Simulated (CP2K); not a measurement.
**C2H6S (dimethyl sulfide): HF/3-21G**

Aim: the vertical singlet–triplet gap of C2H6S (dimethyl sulfide) at HF/3-21G, from 2 runs. 

Program for the calculation: CP2K 2026.2.

4 further runs of the same task are left out: 1 that didn't finish, 3 set aside as unsound or not needed.

**What was measured.**

NIST CCCBDB quotes, for the gas: dipole moment 1.5 D.

The results are compared with them further down.

## (1) The molecule

The species is C2H6S (9 atoms), meant as a singlet with charge 0. As SMILES, `CSC`. Geometry: relaxed at PBE0-D4/def2-TZVP.

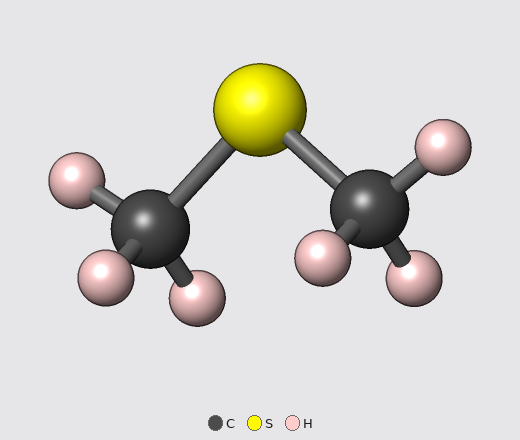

Viewed from a chosen angle; carbon dark grey, sulfur yellow, hydrogen pink.

## (2) The energy at HF/3-21G

The input, molecule.inp:

```
&GLOBAL
 PROJECT molecule
 RUN_TYPE ENERGY
 PRINT_LEVEL MEDIUM
&END GLOBAL
&FORCE_EVAL
 METHOD QS
 &DFT
  BASIS_SET_FILE_NAME ./3_21g.basis
  POTENTIAL_FILE_NAME POTENTIAL
  &QS
   METHOD GAPW
   EPS_DEFAULT 1.0E-10
  &END QS
  ! plane-wave cutoff in Ry
  &MGRID
   CUTOFF 280
   REL_CUTOFF 50
   NGRIDS 4
  &END MGRID
  &POISSON
   PERIODIC NONE
   POISSON_SOLVER MULTIPOLE
  &END POISSON
  ! SCF settings
  &SCF
   SCF_GUESS ATOMIC
   EPS_SCF 1.0E-07
   MAX_SCF 100
   ADDED_MOS 10
   &DIAGONALIZATION
    ALGORITHM STANDARD
   &END DIAGONALIZATION
   &MIXING
    METHOD DIRECT_P_MIXING
    ALPHA 0.4
   &END MIXING
  &END SCF
  &XC
   &XC_FUNCTIONAL NONE
   &END XC_FUNCTIONAL
   ! exact exchange
   &HF
    FRACTION 1
    &SCREENING
     EPS_SCHWARZ 1.0E-10
    &END SCREENING
    &MEMORY
     MAX_MEMORY 1050
    &END MEMORY
   &END HF
  &END XC
  &PRINT
   &MOMENTS
    PERIODIC F
    REFERENCE COM
    MAX_MOMENT 1
   &END MOMENTS
   &MO ON
    ENERGIES T
    OCCUPATION_NUMBERS T
    NDIGITS 6
    &EACH
     QS_SCF 0
    &END EACH
    ADD_LAST NUMERIC
   &END MO
   &LOWDIN ON
   &END LOWDIN
   &HIRSHFELD OFF
   &END HIRSHFELD
  &END PRINT
 &END DFT
 &SUBSYS
  ! box in angstrom
  &CELL
   ABC 9.7 10.5 10.2
   PERIODIC NONE
  &END CELL
  &COORD
   UNIT bohr
   C     -0.8974309     1.9783543    -1.3842244
   S      1.5618586    -0.3503552    -1.5798110
   C      0.9875709    -2.0095348     1.3229973
   H     -2.7614568     1.0945294    -1.3354695
   H     -0.7647722     3.1482837    -3.0753403
   H     -0.6564909     3.1824878     0.2741993
   H     -0.8962971    -2.8512188     1.3426504
   H      2.3863462    -3.5173472     1.4501758
   H      1.2081019    -0.7630714     2.9526971
  &END COORD
  &TOPOLOGY
   &CENTER_COORDINATES
   &END CENTER_COORDINATES
  &END TOPOLOGY
  &KIND C
   BASIS_SET 3-21G
   POTENTIAL ALL
   LEBEDEV_GRID 194
   RADIAL_GRID 100
  &END KIND
  &KIND S
   BASIS_SET 3-21G
   POTENTIAL ALL
   LEBEDEV_GRID 194
   RADIAL_GRID 100
  &END KIND
  &KIND H
   BASIS_SET 3-21G
   POTENTIAL ALL
   LEBEDEV_GRID 194
   RADIAL_GRID 100
  &END KIND
 &END SUBSYS
&END FORCE_EVAL
```

The run is started by

```bash
$ OMP_NUM_THREADS=1 cp2k.psmp -i molecule.inp -o molecule.out
```

Output (excerpt; [...] marks lines left out):

```text
CP2K| version string:                                       CP2K version 2026.2
[...]
 GLOBAL| Method name                                                        CP2K
[...]
 GLOBAL| Run type                                                         ENERGY
[...]
 DFT| Spin restricted Kohn-Sham (RKS) calculation                            RKS
 DFT| Multiplicity                                                             1
[...]
 DFT| Charge                                                                   0
[...]
 QS| Method:                                                                GAPW
[...]
 QS| Density cutoff [a.u.]:                                                140.0
[...]
 QS| Relative density cutoff [a.u.]:                                        25.0
[...]
                             - Atoms:                                          9
[...]
                             - Spherical basis functions:                     43
[...]
 Number of electrons:                                                         34
[...]
     1 P_Mix/Diag. 0.40E+00    1.0     0.44109094      -475.1461601012 -4.75E+02
[...]
    15 DIIS/Diag.  0.36E-07    0.4     0.00000003      -474.3439339149  5.12E-13
  *** SCF run converged in    15 steps ***
[...]
  Overlap energy of the core charge distribution:               0.00000510083522
  Self energy of the core charge distribution:               -238.63182912015878
  Core Hamiltonian energy:                                   -237.65253145453354
  Hartree energy:                                              74.82738067315894
  Exchange-correlation energy:                                  0.00000000000000
  Hartree-Fock Exchange energy:                               -37.45593612081333
[...]
                     Mulliken Population Analysis
 #  Atom  Element  Kind  Atomic population                           Net charge
       1     C        1          6.889644                             -0.889644
       2     S        2         15.648724                              0.351276
       3     C        1          6.889579                             -0.889579
       4     H        3          0.765771                              0.234229
       5     H        3          0.752821                              0.247179
       6     H        3          0.767185                              0.232815
       7     H        3          0.766658                              0.233342
       8     H        3          0.753041                              0.246959
       9     H        3          0.766579                              0.233421
 # Total charge                             34.000000                 -0.000000
[...]
  Dipole moment [Debye]
    X= -0.1338859E+01 Y=  0.2941058E+00 Z=  0.1358972E+01  Total=      1.9302451
 ENERGY| Total FORCE_EVAL ( QS ) energy [hartree]           -474.343933914897150
[...]
```

It took 8.4 s on 1 thread of Arm Neoverse N1, shared host; peak memory 0.53 GiB.

## (3) The triplet at the same level

The input, molecule.inp:

```
&GLOBAL
    PROJECT_NAME molecule
    RUN_TYPE ENERGY
    PRINT_LEVEL MEDIUM
&END GLOBAL

&FORCE_EVAL
    METHOD QS
    &DFT
        BASIS_SET_FILE_NAME ./3_21g.basis
        POTENTIAL_FILE_NAME POTENTIAL
        MULTIPLICITY 3
        UKS T
        &QS
            METHOD GAPW
            EPS_DEFAULT 1.0E-10
        &END QS
        &MGRID
            CUTOFF 280
            REL_CUTOFF 50
            NGRIDS 4
        &END MGRID
        ! isolated system
        &POISSON
            PERIODIC NONE
            POISSON_SOLVER MULTIPOLE
        &END POISSON
        &SCF
            SCF_GUESS ATOMIC
            EPS_SCF 1.0E-06
            MAX_SCF 40
            &OT
                MINIMIZER CG
                PRECONDITIONER FULL_ALL
            &END OT
            &OUTER_SCF
                EPS_SCF 1.0E-06
                MAX_SCF 8
            &END OUTER_SCF
        &END SCF
        &XC
            &XC_FUNCTIONAL NONE
            &END XC_FUNCTIONAL
            &HF
                FRACTION 1
                &SCREENING
                    EPS_SCHWARZ 1.0E-10
                &END SCREENING
                &MEMORY
                    MAX_MEMORY 1050
                &END MEMORY
            &END HF
        &END XC
        ! extra output
        &PRINT
            &MOMENTS
                PERIODIC F
                REFERENCE COM
                MAX_MOMENT 1
            &END MOMENTS
            &MO_CUBES
                NLUMO 1
                NHOMO -1
                WRITE_CUBE F
            &END MO_CUBES
            &LOWDIN ON
            &END LOWDIN
            &HIRSHFELD OFF
            &END HIRSHFELD
        &END PRINT
    &END DFT
    ! atoms, cell and kinds
    &SUBSYS
        ! vacuum box
        &CELL
            ABC 9.7 10.5 10.2
            PERIODIC NONE
        &END CELL
        &COORD
            C      4.474350     6.385500     4.399950
            S      5.775750     5.153200     4.296450
            C      5.471850     4.275200     5.832550
            H      3.487950     5.917800     4.425750
            H      4.544550     7.004600     3.505050
            H      4.601850     7.022700     5.277550
            H      4.474950     3.829800     5.842950
            H      6.212050     3.477300     5.899850
            H      5.588550     4.934800     6.694950
        &END COORD
        &KIND C
            BASIS_SET 3-21G
            POTENTIAL ALL
            LEBEDEV_GRID 194
            RADIAL_GRID 100
        &END KIND
        &KIND S
            BASIS_SET 3-21G
            POTENTIAL ALL
            LEBEDEV_GRID 194
            RADIAL_GRID 100
        &END KIND
        &KIND H
            BASIS_SET 3-21G
            POTENTIAL ALL
            LEBEDEV_GRID 194
            RADIAL_GRID 100
        &END KIND
    &END SUBSYS
&END FORCE_EVAL
```

The run is started by

```bash
$ OMP_NUM_THREADS=1 cp2k.psmp -i molecule.inp -o molecule.out
```

Output (excerpt; [...] marks lines left out):

```text
CP2K| version string:                                       CP2K version 2026.2
[...]
 GLOBAL| Method name                                                        CP2K
[...]
 GLOBAL| Run type                                                         ENERGY
[...]
 DFT| Spin unrestricted (spin-polarized) Kohn-Sham calculation               UKS
 DFT| Multiplicity                                                             3
[...]
 DFT| Charge                                                                   0
[...]
 QS| Method:                                                                GAPW
[...]
 QS| Density cutoff [a.u.]:                                                140.0
[...]
 QS| Relative density cutoff [a.u.]:                                        25.0
[...]
                             - Atoms:                                          9
[...]
                             - Spherical basis functions:                     43
[...]
 Number of electrons:                                                         18
[...]
     1 OT CG       0.15E+00    1.1     0.19439817      -460.0346989335 -4.60E+02
[...]
    22 OT CG       0.52E+00    0.7     0.00000068      -474.1191002155 -9.70E-10
  *** SCF run converged in    22 steps ***
[...]
  Overlap energy of the core charge distribution:               0.00000510083496
  Self energy of the core charge distribution:               -238.63182912015878
  Core Hamiltonian energy:                                   -237.40611102691724
  Hartree energy:                                              74.86703593179341
  Exchange-correlation energy:                                  0.00000000000000
  Hartree-Fock Exchange energy:                               -37.46297318545992
[...]
  Dipole moment [Debye]
    X= -0.9981985E+00 Y=  0.2170013E+00 Z=  0.1011187E+01  Total=      1.4373547
[...]
 HOMO - LUMO gap [eV] :   11.723847
 ENERGY| Total FORCE_EVAL ( QS ) energy [hartree]           -474.119100215544620
[...]
```

It took 74 s on 1 thread of Arm Neoverse N1, shared host; peak memory 0.56 GiB.

## (4) Outcome

Level: HF/3-21G.

```
                                        quantity          value
                           singlet: total energy  -474.34393 Eh
                          singlet: dipole moment         1.93 D
                            singlet: HOMO energy       -9.22 eV
                            singlet: LUMO energy        5.89 eV
                          singlet: HOMO–LUMO gap       15.11 eV
                           triplet: total energy  -474.11910 Eh
                          triplet: dipole moment         1.44 D
     triplet: HOMO energy (highest over α and β)       -2.63 eV
      triplet: LUMO energy (lowest over α and β)        0.27 eV
                                   triplet: ⟨S²⟩          2.013
vertical energy of the triplet above the singlet       6.118 eV
```

At this shape the triplet lies 6.12 eV (590 kJ/mol) above the singlet. At HF/3-21G: The measured dipole moment is 1.50 D (NIST CCCBDB); the computed value is 0.43 D (29 %) too high.
